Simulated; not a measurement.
# SrPd$_{2}$: single-point calculation

The run: single-point calculation of SrPd$_{2}$ (3 atoms in the cell). Method and program: DFT PBE, scalar-relativistic, plane waves, PAW, spin-polarised.

The structure was made by a generator, so it may or may not be a known phase. Figures and captions count atoms from 1; the log counts them from 0 in places.

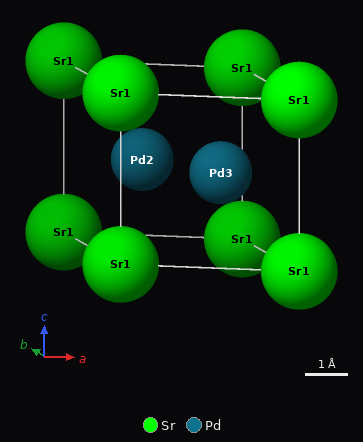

Fig. 1: The structure as given in the input (spheres-only view of the cell of the calculation, seen slightly off an axis; atoms are numbered from 1 in the order of the input). An atom can appear more than once, as a periodic image.

Input
```yaml
crystal:
  lattice:
    - [4.446807006, 0.0, 0.0]
    - [-2.223403503, 3.8510478329, 0.0]
    - [0.0, 0.0, 4.2522755144]
  atoms:
    - { symbol: Sr, position: [0.0, 0.0, 0.0] }
    - { symbol: Pd, position: [0.3333333333, 0.6666666667, 0.5], spin: 1.0 }
    - { symbol: Pd, position: [0.6666666667, 0.3333333333, 0.5], spin: 1.0 }
basis:
  ecutwfc: 420
kpoints:
  mp_grid: { grid: [6, 6, 4] }
hamiltonian:
  xc: pbe
scf:
  occupations: { method: gaussian, width: 0.1 }
  lower_state_search: "off"
output:
  forces: true
  stress: true
  eigenvalues: true
  populations: true
magnetization:
  spin_polarized: true
```

Launch command:
```bash
dft run input.yaml --threads 1 --pin off --max-ram 2560MiB --backend cpu --events-out ev --progress --plain --runs-dir out
```

The program's output
```
Engine: dft, x86_64-unknown-linux-gnu
Pseudopotentials: kind: paw
Pseudopotential: Sr, paw, valence charge 10, recommended cutoff 420 eV (normal), Sr.paw
Pseudopotential: Pd, paw, valence charge 18, recommended cutoff 420 eV (normal), Pd.paw
Functional definition: PBE
  parameter kappa = 0.804
  parameter beta = 0.06672455060314922
  exchange = pbe_x(kappa = kappa, mu = beta*pi^2/3)
  correlation = pbe_c(beta = beta)
Crystal: 3 atoms, lattice volume = 72.820 Å³
Basis set: ecut = 420 eV, 1425 PW (Γ), exchange–correlation on 60×60×60 points (8 copies of the dense FFT grid, shifted against one another)
Bands: 29, of which v1, the nominal top of the filled ones, is band 23 counted from 1 (22 counted from 0)
Symmetry: 24 space group operations
Space group: P6/mmm (ITA 191), of the structure as read, at distance tolerance 4.2e-5 Å
Magnetic group: BNS 191.233 (UNI 1463), of the structure as read, at distance tolerance 4.2e-5 Å
k-points: 21 of 144
Non-local potential: Sr, projectors of the file, l = 0: 3, l = 1: 2, l = 2: 2
Non-local potential: Pd, projectors of the file, l = 0: 2, l = 1: 2, l = 2: 2, l = 3: 1
PAW form: soft (Blöchl's): semilocal exchange-correlation on the pseudo side does not see the compensation charge
PAW one-centre angular grid: Sr, 110 points (default); XC on 64 Gauss nodes
PAW one-centre angular grid: Pd, 590 points (default); XC on 64 Gauss nodes
Initial density: superposition of atomic densities (chi_scale 0.1, normalization cell, long waves kept (reshape's long-wave potential 0.00 eV rms))
Starting moments: Σ|m| = 2 μB on 2 of 3 sites
Initial wavefunctions: pseudopotential atomic-orbital guess
Functional: x = pbe(κ = 0.804, μ = 0.2195149727645171), c = pbe(β = 0.06672455060314922)
SCF iter   1: F=—  HF=-17506.613996 eV  |F-HF|=—  |Δ(HF+E_count)|=         —  Δρ=1.87e-1 (↑1.87e-1 ↓1.39e-1)  dr2=1.46e2  dr2_m=4.87e-1  M=0.851 μB ∫|m|=1.085 μB  β_m=0.30  ethr=3.10e-3  ⟨swp⟩=7.1  Hψ=6309  notcnv=0
preconditioner: auto → Kerker (q_TF=auto, 2.527 Å⁻¹)  [metal: Δε(μ)=0.042 eV  Ē_g=8.043 eV  σ=0.100 eV  W_gap=0.23  n_scr=20 (ndim 8)  ℏωp=23.0 eV  f_vac=0.000  D(μ)=4.63/eV (n_scr^D=58)]
spin=Collinear: Kerker preconditioning applied to the charge; magnetization (m = ρ↑ − ρ↓) channel mixes plain (no charge-response kernel on spin).
SCF iter   2: F=—  HF=-17491.718378 eV  |F-HF|=—  |Δ(HF+E_count)|=    1.49e1  Δρ=4.24e-2 (↑4.24e-2 ↓3.69e-2)  dr2=2.39e0  dr2_m=6.46e-1  M=0.096 μB ∫|m|=0.457 μB  β_m=0.30  ethr=3.10e-3  ⟨swp⟩=3.8  Hψ=3338  notcnv=0  defer=40
SCF iter   3: F=—  HF=-17491.532503 eV  |F-HF|=—  |Δ(HF+E_count)|=   1.86e-1  Δρ=3.14e-2 (↑2.74e-2 ↓3.14e-2)  dr2=9.06e-1  dr2_m=3.84e-1  M=0.043 μB ∫|m|=0.332 μB  β_m=0.30  ethr=3.10e-3  ⟨swp⟩=1.6  Hψ=1586  notcnv=0  defer=48
SCF iter   4: F=—  HF=-17491.359801 eV  |F-HF|=—  |Δ(HF+E_count)|=   1.73e-1  Δρ=2.08e-2 (↑1.61e-2 ↓2.08e-2)  dr2=6.64e-2  dr2_m=2.10e-1  M=0.047 μB ∫|m|=0.254 μB  β_m=0.30  ethr=1.97e-3  ⟨swp⟩=3.0  Hψ=2437  notcnv=0  defer=62
SCF iter   5: F=—  HF=-17491.378022 eV  |F-HF|=—  |Δ(HF+E_count)|=   1.82e-2  Δρ=1.40e-2 (↑1.40e-2 ↓1.34e-2)  dr2=2.64e-2  dr2_m=1.22e-1  M=0.018 μB ∫|m|=0.201 μB  β_m=0.30  ethr=1.44e-4  ⟨swp⟩=1.4  Hψ=1514  notcnv=0  defer=64
SCF iter   6: F=—  HF=-17491.386544 eV  |F-HF|=—  |Δ(HF+E_count)|=   8.52e-3  Δρ=1.11e-2 (↑1.11e-2 ↓9.24e-3)  dr2=9.42e-3  dr2_m=6.81e-2  M=0.011 μB ∫|m|=0.159 μB  β_m=0.30  ethr=5.75e-5  ⟨swp⟩=2.4  Hψ=1649  notcnv=0  defer=64
Mixer restart at iter 6: flushing history
spin-set hold released at iteration 6 (site moments contracting): the magnetisation degrees of freedom join the quasi-Newton model from the next iteration; the mixer history was flushed
SCF iter   7: F=—  HF=-17491.394425 eV  |F-HF|=—  |Δ(HF+E_count)|=   7.88e-3  Δρ=7.87e-3 (↑7.87e-3 ↓7.31e-3)  dr2=3.96e-3  dr2_m=3.80e-2  M=0.007 μB ∫|m|=0.128 μB  β_m=0.65  ethr=2.05e-5  ⟨swp⟩=1.6  Hψ=1296  notcnv=0  defer=64
SCF iter   8: F=—  HF=-17491.405331 eV  |F-HF|=—  |Δ(HF+E_count)|=   1.09e-2  Δρ=1.33e-3 (↑1.33e-3 ↓3.59e-4)  dr2=2.43e-3  dr2_m=2.46e-4  M=-0.001 μB ∫|m|=0.027 μB  β_m=0.59  ethr=8.60e-6  ⟨swp⟩=2.2  Hψ=1811  notcnv=0  defer=64
SCF iter   9: F=—  HF=-17491.405114 eV  |F-HF|=—  |Δ(HF+E_count)|=   2.18e-4  Δρ=3.45e-4 (↑2.22e-4 ↓3.45e-4)  dr2=2.04e-4  dr2_m=3.06e-5  M=-0.001 μB ∫|m|=0.014 μB  β_m=0.79  ethr=5.28e-6  ⟨swp⟩=2.0  Hψ=1601  notcnv=0  defer=64
SCF iter  10: F=—  HF=-17491.405175 eV  |F-HF|=—  |Δ(HF+E_count)|=   6.07e-5  Δρ=8.76e-5 (↑8.72e-5 ↓8.76e-5)  dr2=3.63e-5  dr2_m=1.13e-6  M=-0.000 μB ∫|m|=0.003 μB  β_m=0.90  ethr=4.43e-7  ⟨swp⟩=2.0  Hψ=1697  notcnv=0  defer=64
SCF iter  11: F=—  HF=-17491.405060 eV  |F-HF|=—  |Δ(HF+E_count)|=   1.14e-4  Δρ=3.12e-5 (↑3.08e-5 ↓3.12e-5)  dr2=6.74e-7  dr2_m=5.40e-7  M=0.000 μB ∫|m|=0.001 μB  β_m=0.95  ethr=7.88e-8  ⟨swp⟩=2.0  Hψ=1724  notcnv=0  defer=64
iter 12 did not close the SCF: its close was put off for a magnetic moment that had not settled (scf_convergence_deferred on its scf_iter line)
SCF iter  12: F=-17491.405061 eV  HF=-17491.405061 eV  |F-HF|=6.42e-9  |Δ(HF+E_count)|=   8.40e-7  Δρ=3.28e-6 (↑3.28e-6 ↓3.20e-6)  dr2=2.86e-8  dr2_m=3.66e-9  M=0.000 μB ∫|m|=0.000 μB  β_m=0.97  ethr=2.17e-10  ⟨swp⟩=12.2  Hψ=6555  notcnv=0
iter 13 did not close the SCF: its close was put off for a magnetic moment that had not settled (scf_convergence_deferred on its scf_iter line)
SCF iter  13: F=-17491.405061 eV  HF=-17491.405061 eV  |F-HF|=3.73e-9  |Δ(HF+E_count)|=   1.46e-8  Δρ=1.46e-6 (↑9.89e-7 ↓1.46e-6)  dr2=8.90e-9  dr2_m=1.11e-10  M=-0.000 μB ∫|m|=0.000 μB  β_m=0.99  ethr=6.22e-11  ⟨swp⟩=2.0  Hψ=3665  notcnv=0
iter 14 did not close the SCF: its close was put off for a magnetic moment that had not settled (scf_convergence_deferred on its scf_iter line)
SCF iter  14: F=-17491.405061 eV  HF=-17491.405061 eV  |F-HF|=8.73e-11  |Δ(HF+E_count)|=  4.73e-11  Δρ=6.22e-7 (↑6.22e-7 ↓3.53e-7)  dr2=6.05e-10  dr2_m=1.00e-10  M=-0.000 μB ∫|m|=0.000 μB  β_m=0.99  ethr=1.93e-11  ⟨swp⟩=2.0  Hψ=3120  notcnv=0
SCF iter  15: F=-17491.405061 eV  HF=-17491.405061 eV  |F-HF|=3.27e-11  |Δ(HF+E_count)|=  9.09e-11  Δρ=1.21e-7 (↑1.21e-7 ↓1.09e-7)  dr2=6.53e-11  dr2_m=9.55e-13  M=-0.000 μB ∫|m|=0.000 μB  ethr=1.32e-12  ⟨swp⟩=1.0  Hψ=3081  notcnv=0
WARN: the starting moments were not kept: the SCF closed with an absolute magnetisation of 1.1e-6 μB, where they sum to 2 μB in size (2 sites). That is at most 0.1 of that sum. Measured as dr2_m measures the in/out step, that magnetisation stands 1.3e-13 eV from none, at or under the dr2_threshold of 1.0e-7 eV: it is no larger than a step whose dr2_m would equal this threshold. The system may hold no moment; this SCF shows only that its start led to no more than that. To try another start: raise the starting moments (crystal.atoms[].spin, magnetization.per_species, magnetization.initial_magnetization, or on a non-collinear deck that types none of these the spinor_matrix: blocks that start its atoms; where the total moment is fixed, keep their sum and leave initial_magnetization as it is; typed ones take the place of any that the run laid by itself, positive ones on a crystal's lanthanoids without a Hubbard term where scf.initial_density.shell_occupations: [] is typed) or, if the notice of its spin-set hold's release reads "site moments contracting" or "site moments show no strong build", lengthen the hold (scf.mixing.spin_hold: { on: { confirm: 4 } }). Each may lead to a state that holds a moment. A second SCF, from the converged charge density, with the starting moments and any scf.initial_density.shell_occupations laid on it anew, would have followed, and was not run: the deck does not ask for one (magnetization.retry_lost_moments is false, the default). To let it run, set magnetization.retry_lost_moments: true and run the deck again, where that key's refused combinations let it; where memory then withholds it, that run's warning says so.
SCF 1 converged in 15 iterations: F = -17491.405061 eV  dr2 = 6.53e-11
  greatest PAW one-centre occupation: 0.999 electrons in one spin orbital (limit 2), on the Pd atom at site 2 (counted from 0), in its partial waves of l = 0
```

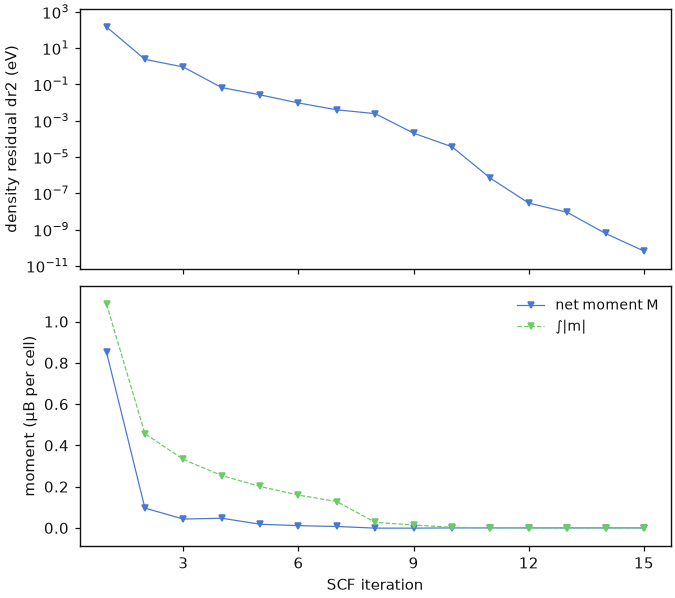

Fig. 2: Convergence of the self-consistent field: density residual dr2 and magnetic moment against the SCF iteration. The residual falls at every step. The net moment goes from 0.9 to 0.0 μB per cell, and ∫|m| falls to zero.

```
SCF converged after 15 iterations
Magnetization: -0.0000 μB (23.0000 up, 23.0000 down)
Absolute magnetization: 0.0000 μB (∫|ρ↑−ρ↓|, with the PAW one-centre terms)
Spin contamination: 0.0000 ħ² per cell (⟨S²⟩ above its minimum at these occupations)
Per-site moments (μB) at R_I (Å): [(-2.6098362065111243e-8, 1.375044229661677), (1.3959828423052624e-7, 1.0590381540506104), (1.395982841874279e-7, 1.0590381540506104)]
Free energy (F): -17491.405061 eV
Harris-Foulkes:  -17491.405061 eV  (|F-HF|=3.27e-11)
Internal energy: -17491.403529 eV  (E = F + TS)
E sigma→0 (E₀):  -17491.404295 eV
Entropy (-TS):   -0.001532 eV (-0.511 meV/atom)
Fermi energy:    11.168038 eV
--- Per-component energies (eV) ---
  E_band       = -629.550376
  E_kinetic    = 1276.414061
  E_local      = -6188.584101  (includes V_loc(G=0)·N_el)
  E_nonlocal   = 636.058337
  E_hartree    = 2467.256211
  E_xc         = -510.674769
  E_vxc        = -585.046611  (∫ρ·V_xc dr)
  E_paw        = -10196.624722  (= ΣΔE_a)
  E_vpaw       = -702.904384  (= ΣTr[D̂ρ^β])
  E_aug_tail   = 0.000399  (compensation charges beyond the density's cutoff)
  E_ewald      = -4975.248946
  E_smearing   = -0.001532  (= −TS)
  E_closure    = -0.000000  (closes the sum)
  Σ components = -17491.405061   (vs F -17491.405061, Δ=0.00e0)
--- Forces (eV/Å), atoms counted from 1 ---
  atom   1  Sr    -0.00000000    -0.00000000     0.00000000
  atom   2  Pd    -0.00000000     0.00000000     0.00000000
  atom   3  Pd    -0.00000000    -0.00000000     0.00000000
  max |Σ_I F_I| component: 1.30e-16 eV/Å
--- Stress (GPa, compression-positive) ---
        0.009809       0.000000       0.000000
        0.000000       0.009809      -0.000000
       -0.000000      -0.000000       0.042662
  P = ⅓ Tr σ = 0.0208 GPa (0.208 kbar)
--- Band table (eV; the first three rows and the last of 42) ---
  k-point 0 ↑: bands = ["-72.5366", "-72.4679", "-38.4994", "-38.4994", "-38.1997", "-38.1997", "-38.0743", "-38.0063", "-23.4470", "-5.4534", "-5.4534", "-5.4119", "6.3655", "8.0296", "8.6552", "8.6552", "8.7153", "8.7153", "8.9128", "8.9128", "10.0042", "10.0306", "10.0306", "14.3125", "14.3125", "14.6104", "15.6003", "17.3491", "17.3491"]
  k-point 1 ↑: bands = ["-72.5366", "-72.4679", "-38.4993", "-38.4993", "-38.1997", "-38.1997", "-38.0748", "-38.0066", "-23.4437", "-5.4891", "-5.4479", "-5.4479", "6.8400", "8.3957", "8.4725", "8.4725", "8.7498", "8.7498", "8.7789", "8.7789", "10.1117", "10.1117", "10.2039", "12.6784", "15.0694", "15.0694", "16.2194", "16.8810", "16.8810"]
  k-point 2 ↑: bands = ["-72.5366", "-72.4679", "-38.4993", "-38.4993", "-38.1997", "-38.1997", "-38.0752", "-38.0069", "-23.4405", "-5.5644", "-5.4423", "-5.4423", "7.3100", "8.3308", "8.3308", "8.6611", "8.6611", "8.7580", "8.7580", "9.9248", "9.9714", "10.1766", "10.1766", "10.4224", "16.2853", "16.2853", "16.5568", "16.5568", "17.5560"]
  k-point 20 ↓: bands = ["-72.5023", "-72.5023", "-38.5327", "-38.3502", "-38.3502", "-38.1657", "-38.0410", "-38.0410", "-23.4348", "-5.5282", "-5.5216", "-5.5216", "7.3031", "7.9610", "8.1898", "8.1898", "9.0856", "9.0856", "10.0185", "10.0185", "10.5613", "10.9263", "10.9263", "11.3961", "13.2782", "13.3272", "13.3272", "17.3525", "18.5108"]
--- Löwdin populations: 3 sites ---
  site symbol       q [e]    m [muB]
     0     Sr      9.3065    -0.0000
     1     Pd     17.6054     0.0000
     2     Pd     17.6054     0.0000
  spilling = 0.032232 (of n_electrons = 46.000000)
```

File populations.tsv
```
# site	symbol	l	j	q_up	q_dn
# orbitals = lowdin
# n_electrons = 46.000000
# spilling = 0.032232
0	Sr	0_4S	-	0.996219	0.996219
0	Sr	0_5S	-	0.658973	0.658973
0	Sr	1_4P	-	2.998056	2.998056
1	Pd	0_4S	-	0.998412	0.998412
1	Pd	1_4P	-	2.999129	2.999129
1	Pd	2_4D	-	4.805165	4.805165
2	Pd	0_4S	-	0.998412	0.998412
2	Pd	1_4P	-	2.999129	2.999129
2	Pd	2_4D	-	4.805165	4.805165
```

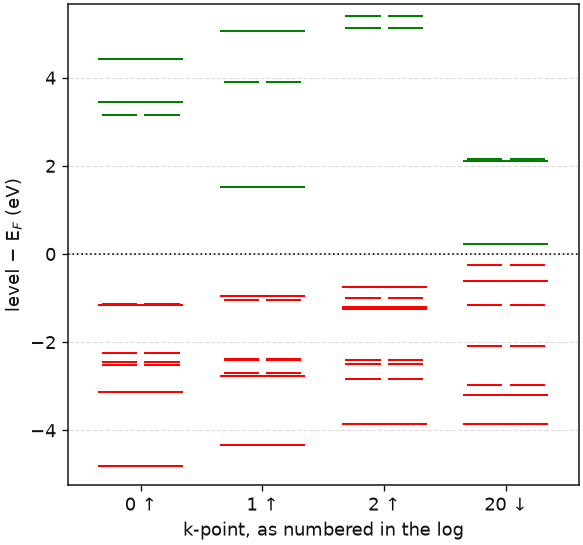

Fig. 3: Kohn–Sham levels near the Fermi level (dotted) at the few k-points that the log prints; levels within 0.02 eV of each other stand side by side. The system is metallic on the full mesh.

Summary

| quantity | value |
| --- | --- |
| outcome | converged |
| space group (tolerance 0.01 Å) | P6/mmm (191) |
| electrons treated | 46 |
| free energy | −17491.4051 eV |
| Fermi energy | 11.168 eV |
| gap on the k-point mesh | none (metallic) |
| net moment of the cell | 0.00 μB |
| integrated absolute moment | 0.00 μB |
| pressure | 0.02 GPa |
| largest force (length of the vector) | under 0.001 eV/Å |
| hardware | 1 thread of Intel Xeon @ 2.50GHz (Skylake/Cascade Lake), 12 GiB of memory available, shared host |
| wall time | 15 s |
| peak memory | 0.39 GiB |

Warnings of the run: some starting moments were not kept.
